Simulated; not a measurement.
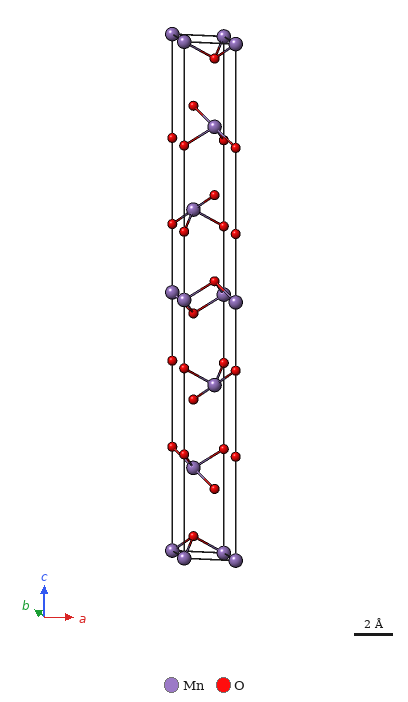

Figure 1. The structure as given in the input (ball-and-stick view of the cell 3 times as large as that of the calculation, set on its symmetry axes, seen slightly off an axis). An atom can appear more than once, as a periodic image. Near neighbours in the periodic cell (some may lie outside the picture): Mn has 6 O at 1.90 Å; O has 3 Mn at 1.90 Å.

## Run report: MnO2, single-point calculation

- system: MnO2 (R-3m, 6 atoms in the cell)
- method: DFT PBE+U, scalar-relativistic, plane waves, PAW, Ueff = 3 eV on Mn d, spin-polarised

The structure derives from a Materials Project entry.

What the program printed
```
basis.fft_grid_basis auto: the FFT boxes are laid along the combinations [[1, 0, -1], [0, 1, -1], [0, 0, 1]] of the cell's own vectors, 2.856, 2.856 and 9.359 Å long. The dense box has 20×20×64 points. Along the cell's own vectors, as sized, it would have 64×64×64, 10.24 times as many. Of the 12 symmetry operations that the crystal satisfies within crystal.symmetry.tolerance (time reversal apart; of a slab, those that keep its plane) the dense box along the cell's own vectors carries 12, and the one as laid loses 8 of those. basis.fft_grid_basis: typed keeps the cell's own vectors: state it where this run's energies or levels are differenced outside the engine with another run's, or held beside a run that keeps those vectors.
Mn: projections on atomic orbitals take those of the free atom [Ne] 3s2 3p6 3d5 4s2, of charge +0.00 (hamiltonian.pseudopotentials.projection_atoms); the dataset's partial waves leave at most 9.0e-7 of an orbital's norm unspanned inside its sphere
O: projections on atomic orbitals take those of the free atom [He] 2s2 2p4, of charge +0.00 (hamiltonian.pseudopotentials.projection_atoms); the dataset's partial waves leave at most 1.9e-8 of an orbital's norm unspanned inside its sphere
Engine: dft, x86_64-unknown-linux-gnu
Pseudopotentials: kind: paw
Pseudopotential: Mn, paw, valence charge 15, recommended cutoff 420 eV (normal), Mn.paw
Pseudopotential: O, paw, valence charge 6, recommended cutoff 420 eV (normal), O.paw
Functional definition: PBE
  parameter kappa = 0.804
  parameter beta = 0.06672455060314922
  exchange = pbe_x(kappa = kappa, mu = beta*pi^2/3)
  correlation = pbe_c(beta = beta)
Crystal: 6 atoms, lattice volume = 65.059 Å³
Basis set: ecut = 420 eV, 1279 PW (Γ), FFT grids on a1−a3, a2−a3, a3, exchange–correlation on 40×40×128 points (8 copies of the dense FFT grid, shifted against one another)
Bands: 38, of which v1, the nominal top of the filled ones, is band 27 counted from 1 (26 counted from 0)
Symmetry: 12 space group operations
Space group: R-3m (ITA 166), of the structure as read, at distance tolerance 4.0e-5 Å
Magnetic group: BNS 166.97 (UNI 1327), of the structure as read, at distance tolerance 4.0e-5 Å
k-points: 189 of 1728
Non-local potential: Mn, projectors of the file, l = 0: 3, l = 1: 2, l = 2: 3, l = 3: 1
Non-local potential: O, projectors of the file, l = 0: 2, l = 1: 2, l = 2: 1
PAW form: soft (Blöchl's): semilocal exchange-correlation on the pseudo side does not see the compensation charge
PAW one-centre angular grid: Mn, 590 points (default); XC on 64 Gauss nodes
PAW one-centre angular grid: O, 110 points (default); XC on 64 Gauss nodes
Initial density: superposition of atomic densities (chi_scale 0.1, normalization cell, long waves kept (reshape's long-wave potential 0.12 eV rms))
Starting moments: Σ|m| = 8 μB on 2 of 6 sites
Initial wavefunctions: pseudopotential atomic-orbital guess
Functional: x = pbe(κ = 0.804, μ = 0.2195149727645171), c = pbe(β = 0.06672455060314922)
SCF iter   1: F=—  HF=-10065.372471 eV  |F-HF|=—  |Δ(HF+E_count)|=         —  Δρ=1.24e-1 (↑9.61e-2 ↓1.24e-1)  dr2=3.25e1  dr2_m=6.34e-1  M=6.001 μB ∫|m|=7.005 μB  β_m=0.30  ethr=3.10e-3  ⟨swp⟩=6.4  Hψ=56780  notcnv=0
preconditioner: auto → Kerker (q_TF=auto, 2.645 Å⁻¹)  [metal: Δε(μ)=0.056 eV  Ē_g=12.611 eV  σ=0.050 eV  W_gap=0.48  n_scr=18 (ndim 8)  ℏωp=28.4 eV  f_vac=0.084  D(μ)=0.29/eV (n_scr^D=2)]
spin=Collinear: Kerker preconditioning applied to the charge; magnetization (m = ρ↑ − ρ↓) channel mixes plain (no charge-response kernel on spin).
SCF iter   2: F=—  HF=-10062.498601 eV  |F-HF|=—  |Δ(HF+E_count)|=    2.87e0  Δρ=4.73e-2 (↑4.73e-2 ↓4.10e-2)  dr2=2.24e0  dr2_m=6.19e-1  M=6.000 μB ∫|m|=7.406 μB  β_m=0.30  ethr=3.10e-3  ⟨swp⟩=3.5  Hψ=33176  notcnv=0  defer=1479
preconditioner: auto → Resta (q_TF=auto, 2.645 Å⁻¹)  ε∞=5.6  [insulator: Δε(μ)=1.177 eV  Ē_g=13.203 eV  σ=0.050 eV  W_gap=1.00  n_scr=18 (ndim 8)  ℏωp=28.4 eV  f_vac=0.066  D(μ)=0.00/eV (n_scr^D=0)  ε∞_Penn≈5.6]
spin=Collinear: Resta preconditioning applied to the charge; magnetization (m = ρ↑ − ρ↓) channel mixes plain (no charge-response kernel on spin).
SCF iter   3: F=—  HF=-10062.832194 eV  |F-HF|=—  |Δ(HF+E_count)|=   3.34e-1  Δρ=3.25e-2 (↑3.25e-2 ↓2.77e-2)  dr2=1.20e0  dr2_m=3.21e-1  M=6.000 μB ∫|m|=7.314 μB  β_m=0.30  ethr=3.10e-3  ⟨swp⟩=2.6  Hψ=20117  notcnv=0  defer=1512
SCF iter   4: F=—  HF=-10062.978302 eV  |F-HF|=—  |Δ(HF+E_count)|=   1.46e-1  Δρ=1.87e-2 (↑1.84e-2 ↓1.87e-2)  dr2=2.23e-1  dr2_m=1.43e-1  M=6.000 μB ∫|m|=7.235 μB  β_m=0.30  ethr=2.23e-3  ⟨swp⟩=3.0  Hψ=25258  notcnv=0  defer=1512
SCF iter   5: F=—  HF=-10063.179575 eV  |F-HF|=—  |Δ(HF+E_count)|=   2.01e-1  Δρ=2.65e-2 (↑2.65e-2 ↓1.21e-2)  dr2=4.35e-1  dr2_m=1.44e-1  M=6.000 μB ∫|m|=7.109 μB  β_m=0.30  ethr=4.12e-4  ⟨swp⟩=3.5  Hψ=26997  notcnv=0  defer=1512
SCF iter   6: F=—  HF=-10063.243476 eV  |F-HF|=—  |Δ(HF+E_count)|=   6.39e-2  Δρ=1.38e-2 (↑1.38e-2 ↓9.24e-3)  dr2=4.50e-2  dr2_m=7.19e-2  M=6.000 μB ∫|m|=7.054 μB  β_m=0.30  ethr=4.12e-4  ⟨swp⟩=2.5  Hψ=21052  notcnv=0  defer=1512
SCF iter   7: F=—  HF=-10063.305353 eV  |F-HF|=—  |Δ(HF+E_count)|=   6.19e-2  Δρ=1.06e-2 (↑6.02e-3 ↓1.06e-2)  dr2=1.79e-2  dr2_m=3.91e-2  M=6.000 μB ∫|m|=6.999 μB  β_m=0.30  ethr=8.33e-5  ⟨swp⟩=2.4  Hψ=23752  notcnv=0  defer=1512
SCF iter   8: F=—  HF=-10063.338620 eV  |F-HF|=—  |Δ(HF+E_count)|=   3.33e-2  Δρ=7.76e-3 (↑6.89e-3 ↓7.76e-3)  dr2=7.27e-4  dr2_m=3.19e-2  M=6.000 μB ∫|m|=6.940 μB  β_m=0.30  ethr=3.32e-5  ⟨swp⟩=2.2  Hψ=19882  notcnv=0  defer=1512
Mixer restart at iter 8: flushing history
spin-set hold released at iteration 8 (site moments contracting): the magnetisation degrees of freedom join the quasi-Newton model from the next iteration; the mixer history was flushed
SCF iter   9: F=—  HF=-10063.360065 eV  |F-HF|=—  |Δ(HF+E_count)|=   2.14e-2  Δρ=6.76e-3 (↑6.76e-3 ↓6.09e-3)  dr2=3.79e-4  dr2_m=2.46e-2  M=6.000 μB ∫|m|=6.891 μB  β_m=0.50  ethr=1.35e-6  ⟨swp⟩=2.0  Hψ=22619  notcnv=0  defer=1512
SCF iter  10: F=—  HF=-10063.401812 eV  |F-HF|=—  |Δ(HF+E_count)|=   4.17e-2  Δρ=6.42e-3 (↑1.48e-3 ↓6.42e-3)  dr2=3.34e-2  dr2_m=3.98e-3  M=6.000 μB ∫|m|=6.728 μB  β_m=0.51  ethr=7.01e-7  ⟨swp⟩=3.0  Hψ=32358  notcnv=0  defer=1512
SCF iter  11: F=—  HF=-10063.401251 eV  |F-HF|=—  |Δ(HF+E_count)|=   5.61e-4  Δρ=2.42e-3 (↑2.42e-3 ↓1.63e-3)  dr2=7.53e-4  dr2_m=2.34e-3  M=6.000 μB ∫|m|=6.642 μB  β_m=0.75  ethr=7.01e-7  ⟨swp⟩=2.7  Hψ=31984  notcnv=0  defer=1512
SCF iter  12: F=—  HF=-10063.402659 eV  |F-HF|=—  |Δ(HF+E_count)|=   1.41e-3  Δρ=4.61e-4 (↑2.43e-4 ↓4.61e-4)  dr2=1.43e-4  dr2_m=4.81e-5  M=6.000 μB ∫|m|=6.597 μB  β_m=0.88  ethr=7.01e-7  ⟨swp⟩=2.0  Hψ=21788  notcnv=0  defer=1512
SCF iter  13: F=—  HF=-10063.402676 eV  |F-HF|=—  |Δ(HF+E_count)|=   1.67e-5  Δρ=1.10e-4 (↑2.94e-5 ↓1.10e-4)  dr2=9.53e-6  dr2_m=1.70e-6  M=6.000 μB ∫|m|=6.590 μB  β_m=0.89  ethr=2.65e-7  ⟨swp⟩=2.3  Hψ=20298  notcnv=0  defer=1512
SCF iter  14: F=—  HF=-10063.402676 eV  |F-HF|=—  |Δ(HF+E_count)|=   5.26e-7  Δρ=5.20e-5 (↑5.20e-5 ↓3.84e-5)  dr2=4.32e-6  dr2_m=8.52e-8  M=6.000 μB ∫|m|=6.589 μB  β_m=0.71  ethr=1.76e-8  ⟨swp⟩=2.0  Hψ=19705  notcnv=0  defer=1512
SCF iter  15: F=—  HF=-10063.402676 eV  |F-HF|=—  |Δ(HF+E_count)|=   5.68e-7  Δρ=1.89e-5 (↑1.89e-5 ↓1.64e-5)  dr2=5.90e-7  dr2_m=1.79e-8  M=6.000 μB ∫|m|=6.589 μB  β_m=0.65  ethr=8.00e-9  ⟨swp⟩=2.1  Hψ=20306  notcnv=0  defer=1512
SCF iter  16: F=—  HF=-10063.402676 eV  |F-HF|=—  |Δ(HF+E_count)|=   3.36e-8  Δρ=9.43e-6 (↑9.43e-6 ↓6.40e-6)  dr2=1.20e-7  dr2_m=3.44e-9  M=6.000 μB ∫|m|=6.589 μB  β_m=0.82  ethr=1.09e-9  ⟨swp⟩=2.0  Hψ=20330  notcnv=0  defer=1512
SCF iter  17: F=-10063.402676 eV  HF=-10063.402676 eV  |F-HF|=5.13e-10  |Δ(HF+E_count)|=   6.21e-9  Δρ=8.62e-7 (↑5.92e-7 ↓8.62e-7)  dr2=1.38e-9  dr2_m=8.82e-11  M=6.000 μB ∫|m|=6.589 μB  ethr=1.85e-10  ⟨swp⟩=11.4  Hψ=61721  notcnv=0
SCF 1 converged in 17 iterations: F = -10063.402676 eV  dr2 = 1.38e-9
  greatest PAW one-centre occupation: 1.000 electrons in one spin orbital (limit 2), on the Mn atom at site 1 (counted from 0), in its partial waves of l = 0
```

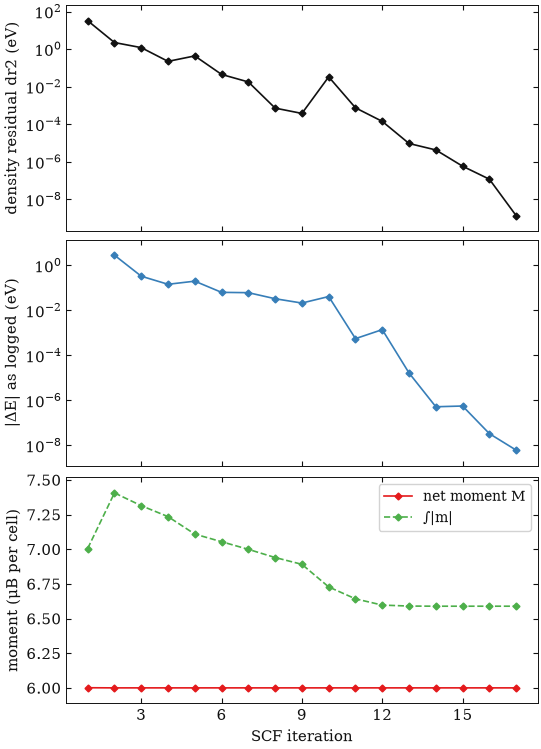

Figure 2. Convergence of the self-consistent field: density residual dr2, size of the energy change and magnetic moment against the SCF iteration. The residual comes down, with one marked jump up, by a factor of about 90, at step 10. The net moment stays at 6.0 μB per cell.

```
SCF converged after 17 iterations
Magnetization: 6.0000 μB (30.0000 up, 24.0000 down)
Absolute magnetization: 6.5924 μB (∫|ρ↑−ρ↓|, with the PAW one-centre terms)
Spin contamination: 0.1620 ħ² per cell (⟨S²⟩ above its minimum at these occupations)
Per-site moments (μB) at R_I (Å): [(2.6834805072620536, 0.7849595672680828), (2.6824327546007, 0.7850010931476508), (-0.05222556737098894, 0.7850010931476508), (-0.052772971605508354, 0.7849595672680828), (-0.052772971605507805, 0.7849595672680831), (-0.05222556737098941, 0.7850010931476508)]
Free energy (F): -10063.402676 eV
Harris-Foulkes:  -10063.402676 eV  (|F-HF|=5.13e-10)
Internal energy: -10063.402676 eV  (E = F + TS)
E sigma→0 (E₀):  -10063.402676 eV
Fermi energy:    8.376462 eV
--- Per-component energies (eV) ---
  E_band       = -734.878166
  E_kinetic    = 1298.723011
  E_local      = -7122.793185  (includes V_loc(G=0)·N_el)
  E_nonlocal   = 667.358080
  E_hartree    = 2907.454851
  E_xc         = -521.774369
  E_vxc        = -666.656076  (∫ρ·V_xc dr)
  E_hubbard    = 3.783566  (on-site DFT+U / exact-exchange correction)
  E_vhub       = -7.541074  (the Hubbard potential's part of the band-sum identity)
  E_paw        = -3221.253233  (= ΣΔE_a)
  E_vpaw       = -718.885777  (= ΣTr[D̂ρ^β])
  E_aug_tail   = 0.009602  (compensation charges beyond the density's cutoff)
  E_ewald      = -4074.911000
  E_smearing   = -0.000000  (= −TS)
  E_closure    = 0.000000  (closes the sum)
  Σ components = -10063.402676   (vs F -10063.402676, Δ=0.00e0)
--- Forces (eV/Å), atoms counted from 1 ---
  atom   1  Mn     0.00000000    -0.00000000     0.00000000
  atom   2  Mn    -0.00000000    -0.00000000     0.00000000
  atom   3  O     -0.00000000    -0.00000000     0.36820211
  atom   4  O     -0.00000000    -0.00000000    -0.37011718
  atom   5  O      0.00000000     0.00000000     0.37011718
  atom   6  O      0.00000000     0.00000000    -0.36820211
  max |Σ_I F_I| component: 2.78e-16 eV/Å
--- Stress (GPa, compression-positive) ---
        9.971816       0.000000      -0.000000
        0.000000       9.971816      -0.000000
       -0.000000      -0.000000       5.667955
  P = ⅓ Tr σ = 8.5372 GPa (85.372 kbar)
--- Band table (eV; the first three rows and the last of 378) ---
  k-point 0 ↑: bands = ["-74.0313", "-74.0135", "-42.6828", "-42.6646", "-42.6629", "-42.6629", "-42.6453", "-42.6453", "-11.5815", "-11.4650", "-9.4073", "-9.2061", "0.8738", "1.4315", "1.6243", "1.6243", "1.6430", "1.6430", "4.0323", "4.0323", "4.0508", "4.0508", "5.6516", "6.6486", "6.6486", "6.6994", "6.6994", "6.7407", "6.9761", "7.1670", "10.7183", "10.7183", "10.7626", "10.7626", "15.1232", "17.2676", "17.4012", "18.2963"]
  k-point 1 ↑: bands = ["-74.0299", "-74.0121", "-42.6811", "-42.6738", "-42.6653", "-42.6628", "-42.6563", "-42.6478", "-11.4889", "-11.3745", "-9.4271", "-9.2362", "0.9813", "1.5130", "1.5472", "1.5938", "1.7215", "1.7402", "3.9144", "3.9293", "3.9331", "3.9480", "5.8642", "6.2931", "6.3306", "6.6942", "6.7420", "6.8846", "7.0775", "7.3262", "10.4915", "10.5109", "10.6674", "10.7102", "15.4461", "17.4694", "17.7155", "18.6473"]
  k-point 2 ↑: bands = ["-74.0264", "-74.0086", "-42.7037", "-42.6861", "-42.6762", "-42.6721", "-42.6580", "-42.6545", "-11.2277", "-11.1200", "-9.4816", "-9.3189", "1.2254", "1.4044", "1.4651", "1.7989", "1.9985", "2.0174", "3.6027", "3.6211", "3.6414", "3.6604", "5.8210", "5.8939", "6.3457", "6.7317", "6.7730", "6.8518", "7.2328", "7.3504", "9.9047", "10.0313", "10.5594", "10.5983", "16.2764", "17.9611", "18.4879", "19.5301"]
  k-point 188 ↓: bands = ["-70.5705", "-70.5511", "-39.3428", "-39.3428", "-39.3241", "-39.3241", "-39.1794", "-39.1589", "-11.4967", "-11.4810", "-9.3793", "-9.3616", "3.0722", "3.0902", "3.0902", "3.0903", "3.1063", "3.1063", "6.3307", "6.3452", "6.5600", "6.5600", "6.5767", "6.5767", "9.8246", "9.8246", "9.8435", "9.8435", "11.2854", "11.3068", "12.4464", "12.4464", "12.4657", "12.4657", "16.2302", "16.2310", "18.7360", "18.7362"]
Occupation matrices written to [file]
--- Löwdin populations: 6 sites ---
  site symbol       q [e]    m [muB]
     0     Mn     13.5749     3.0585
     1     Mn     13.5748     3.0575
     2      O      6.6530    -0.0403
     3      O      6.6534    -0.0407
     4      O      6.6534    -0.0407
     5      O      6.6530    -0.0403
  spilling = 0.004398 (of n_electrons = 54.000000)
```

File populations.tsv
```
# site	symbol	l	j	q_up	q_dn
# orbitals = lowdin
# n_electrons = 54.000000
# spilling = 0.004398
# projection_atom_Mn: [Ne] 3s2 3p6 3d5 4s2
# projection_atom_O: [He] 2s2 2p4
0	Mn	0_3S	-	0.999254	0.999322
0	Mn	0_4S	-	0.216947	0.189854
0	Mn	1_3P	-	2.998171	2.998056
0	Mn	2_3D	-	4.102325	1.071012
1	Mn	0_3S	-	0.999254	0.999322
1	Mn	0_4S	-	0.216738	0.189638
1	Mn	1_3P	-	2.998168	2.998052
1	Mn	2_3D	-	4.102030	1.071637
2	O	0_2S	-	0.918861	0.910173
2	O	1_2P	-	2.387485	2.436444
3	O	0_2S	-	0.918960	0.910239
3	O	1_2P	-	2.387402	2.436805
4	O	0_2S	-	0.918960	0.910239
4	O	1_2P	-	2.387402	2.436805
5	O	0_2S	-	0.918861	0.910173
5	O	1_2P	-	2.387485	2.436444
```

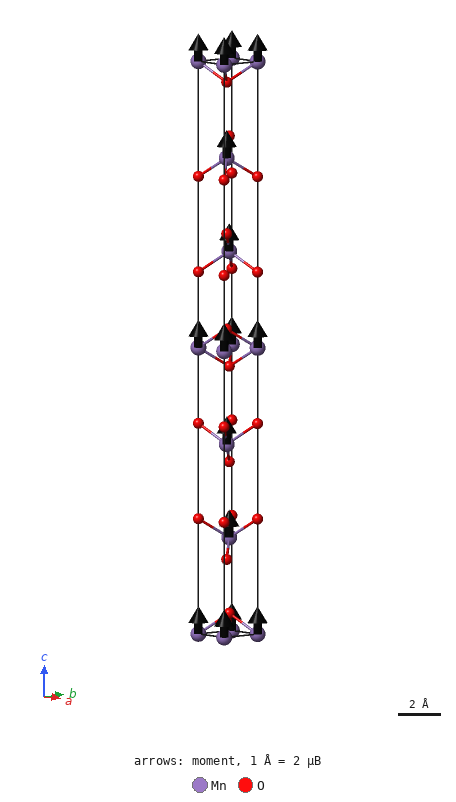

Figure 3. Magnetic moments of the sites as black arrows (ball-and-stick view of the cell 3 times as large as that of the calculation, set on its symmetry axes, seen at an oblique angle); small moments hardly show. The run is collinear, so the axis drawn is arbitrary. Site moments: Mn1, Mn2 (2.68 μB); all 4 O atoms (−0.05 μB). They are counted near the atoms and needn't add up to the moment of the cell. Atoms are counted from 1 in the order of the input.

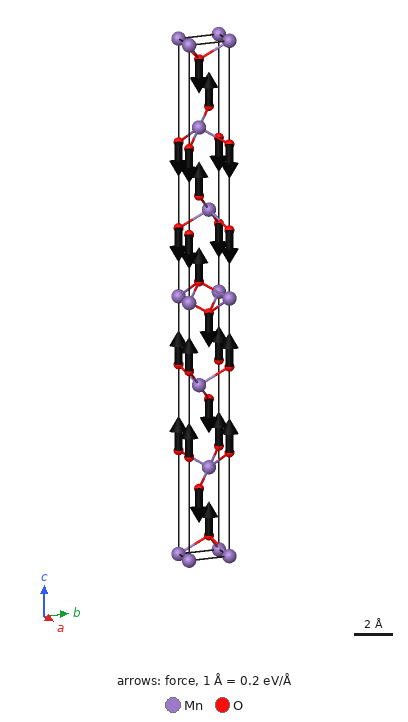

Figure 4. Forces on the atoms as black arrows (ball-and-stick view of the cell 3 times as large as that of the calculation, set on its symmetry axes, seen slightly off an axis). The largest act on all 4 O atoms (0.37 eV/Å). Atoms are counted from 1 in the order of the input and aren't labelled in the picture. The geometry is not a stationary point of this energy.

The run was set up as follows.

The input
```yaml
crystal:
  lattice:
    - [1.4277943513, 0.8243374531, 9.2127033382]
    - [-1.4277943513, 0.8243374531, 9.2127033382]
    - [0.0, -1.6486749062, 9.2127033382]
  atoms:
    - { symbol: Mn, position: [0.5, 0.5, 0.5], spin: 4.0 }
    - { symbol: Mn, position: [0.0, 0.0, 0.0], spin: 4.0 }
    - { symbol: O, position: [0.3677234, 0.3677234, 0.3677234] }
    - { symbol: O, position: [0.79895056, 0.79895056, 0.79895056] }
    - { symbol: O, position: [0.20104944, 0.20104944, 0.20104944] }
    - { symbol: O, position: [0.6322766, 0.6322766, 0.6322766] }
basis:
  ecutwfc: 420
kpoints:
  mp_grid: { grid: [12, 12, 12] }
hamiltonian:
  xc: pbe
  hubbard: { sites: [{ species: Mn, l: d, u_eff: 3.0 }] }
scf:
  occupations: { method: gaussian, width: 0.05 }
output:
  forces: true
  stress: true
  eigenvalues: true
  populations: true
magnetization:
  spin_polarized: true
```

Launched with:
```bash
dft run input.yaml --threads 1 --pin off --max-ram 2560MiB --backend cpu --events-out ev --progress --plain --runs-dir out
```

Summary

- outcome: converged
- space group (tolerance 0.01 Å): R-3m (166)
- electrons treated: 54
- free energy: −10063.4027 eV
- Fermi energy: 8.376 eV
- gap on the k-point mesh: 2.01 eV
- net moment of the cell: 6.00 μB
- integrated absolute moment: 6.59 μB
- pressure: 8.54 GPa
- largest force (length of the vector): 0.370 eV/Å
- hardware: 1 thread of AMD EPYC (Zen 3), 24 GiB of memory available, shared host
- wall time: 72 s
- peak memory: 1.1 GiB

The electronic state found may not be the lowest one. The cell is under a pressure of 8.5 GPa at this level, so it is not at its equilibrium volume.
